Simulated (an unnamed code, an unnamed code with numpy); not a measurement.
## BaTiO3: Seebeck coefficient, 900 K against p-type doping, fitted and tested on a withheld row

The database entry behind the starting cell differs from later determinations by our own check (c/a about 0.6 % short), so it need not match the best structure at ambient conditions.

System: BaTiO3, 1 Ba, 1 Ti and 3 O in the cell, space group P4mm. Cell as run: a = 3.955, b = 3.955, c = 4.045 Å, angles 90.0, 90.0, 90.0°, 5 atoms. From the study “Carriers in BaTiO3”.

Method: DFT PBEsol, scalar-relativistic, plane waves, PAW; PAW set soft_1 (unnamed code). Settings shared by all rows: cutoff 600 eV. Semilocal functionals usually give gaps that are too small, and light masses that are too light along with them. Spin–orbit coupling is left out, which can shift and split bands of the heavier elements.

Boltzmann transport in rigid bands with a constant relaxation time, without phonon drag. Mean of the diagonal.

Results; the value marked ? is withheld:

```tsv
p-type doping (cm⁻³)	Seebeck coefficient, 900 K (μV/K)
1.000e17	1048.2
1.000e18	853.3
3.000e18	758.7
1.000e19	?
3.000e19	560.3
1.000e20	456.6
3.000e20	362.1
1.000e21	259.0
```

**Question.** Choose a law, fit it, and give the withheld Seebeck coefficient, 900 K (p-type doping = 1.000e19 cm⁻³).

**Law.** For a non-degenerate semiconductor the Seebeck coefficient moves by (k/e) ln 10 = 198 μV/K for each decade of carriers, a straight line in log10 n. Only rows with |S| over 200 μV/K (a picked bound, near the onset of degeneracy) and past any maximum of |S| are used. In symbols, S = c0 + c1 log10 n, with Seebeck coefficient, 900 K in μV/K.

**Fit.** Least squares on 7 rows: the means are 19.2044 for log10 n and 614.029 for the value; the sums about the means are Sxx = 12.39 and Sxy = -2448.49. So c1 = Sxy/Sxx = -197.617 and c0 = 614.029 − c1 × 19.2044 = 4409.16.

```tsv
p-type doping (cm⁻³)	log10 n	computed	fit	computed − fit
1.000e17	17	1048.2	1049.67	-1.47
1.000e18	18	853.3	852.05	1.25
3.000e18	18.477	758.7	757.79	0.91
3.000e19	19.477	560.3	560.17	0.13
1.000e20	20	456.6	456.82	-0.22
3.000e20	20.477	362.1	362.56	-0.46
1.000e21	21	259.0	259.20	-0.20
```

The slope is -198 μV/K a decade, 100 % of the non-degenerate 198.

**Prediction.** At p-type doping = 1.000e19 cm⁻³, log10 n = 19, so the law predicts 654.44 μV/K. The computed value is 655.0 μV/K, 0.56 above the prediction (0.1 % of it). The row lies between fitted rows, so this is an interpolation. The miss is smaller than the rms residual of the fit, 0.83.

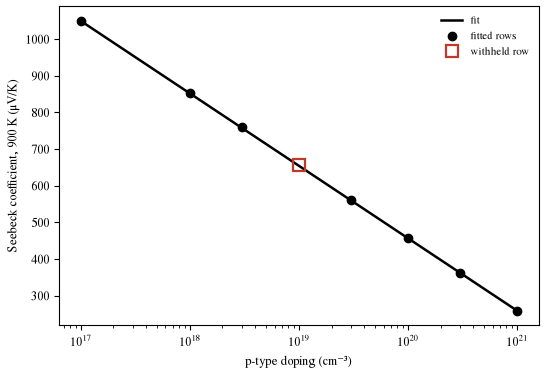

The rows, the fitted law and the withheld row.

Measured cost of this study's runs, whether or not they are used above (unnamed code, PBEsol, BaTiO3, 5 atoms, cutoff 600 eV), all on 4 threads of Arm Neoverse V2, shared host:

| run | k-mesh | dense mesh | runs | wall time |
| --- | --- | --- | --- | --- |
| SCF | 4×4×4 | – | 1 | 1.3 s |
| cell relaxation | 6×6×6 | – | 2 | 13 to 21 s each |
| SCF, dense-mesh levels and bands, from a saved state | 6×6×6 | 12×12×12 | 1 | 17 s |
| SCF and states at listed k-points, from a saved state | 6×6×6 | – | 3 | 4.3 to 13 s each |

Each time is that of one step. Some steps read the files of earlier runs, which need not all be listed here.

[Launcher and loader lines and one remark on files are left out of these logs.]

[Logs are printed without paths, hosts, clocks, repeated set-up lines and the standing remarks that a program may print on its own settings, such as how far it seeks lower states.]

[Hosts, paths, dates, database ids (printed as entryN), source tags and the programs' standing remarks are cut or masked in the printed files.]
